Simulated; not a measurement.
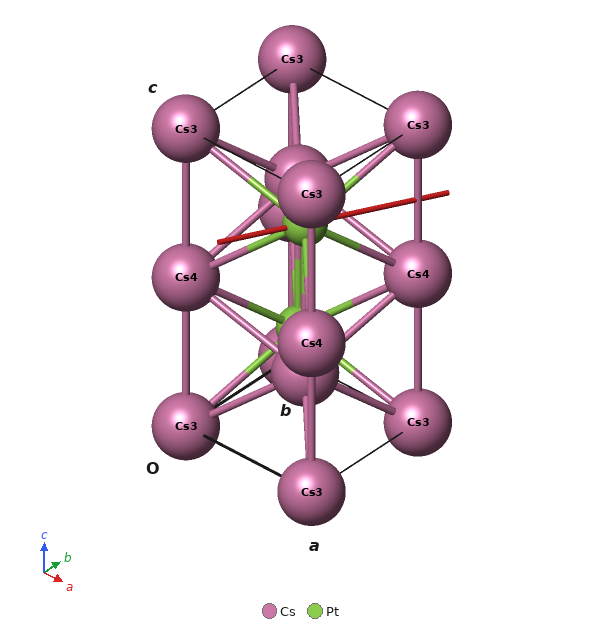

For Cs2Pt, the input geometry of an electronic-structure calculation (not necessarily at equilibrium): the coloured rod is the axis of a symmetry operation of the crystal. The drawing is computed from the coordinates (standard cell, symmetry found to 0.002 Å).

a = 5.807 Å, b = 5.807 Å, c = 7.897 Å, α = 90.00°, β = 90.00°, γ = 120.00°.

```json
{"atom": "Cs1", "x": "0.6667", "y": "0.3333", "z": "0.2500"}
{"atom": "Cs2", "x": "0.3333", "y": "0.6667", "z": "0.7500"}
{"atom": "Cs3", "x": "0.0000", "y": "0.0000", "z": "0.0000"}
{"atom": "Cs4", "x": "0.0000", "y": "0.0000", "z": "0.5000"}
{"atom": "Pt1", "x": "0.6667", "y": "0.3333", "z": "0.7500"}
{"atom": "Pt2", "x": "0.3333", "y": "0.6667", "z": "0.2500"}
```

Take the operation x, y, z → −x+y+1, y, −z+3/2.

### What kind of operation is it, and where does it lie?

It is a 2-fold rotation, about the line along [1 2 0] through (0.700, 0.400, 3/4).

### Onto which atom does it carry each atom (up to whole multiples of a, b and c)?

Cs1 → Cs1, Cs2 → Cs2, Cs3 → Cs4, Cs4 → Cs3, Pt1 → Pt1, Pt2 → Pt2.

Cost: the PBEsol single point behind this (18 atoms in its input) took 20 s (wall time) on 4 threads of AMD EPYC 7R43 (Zen 3), with a peak memory of 1.9 GiB. The host was shared, so the time is rough. The program was a development build.
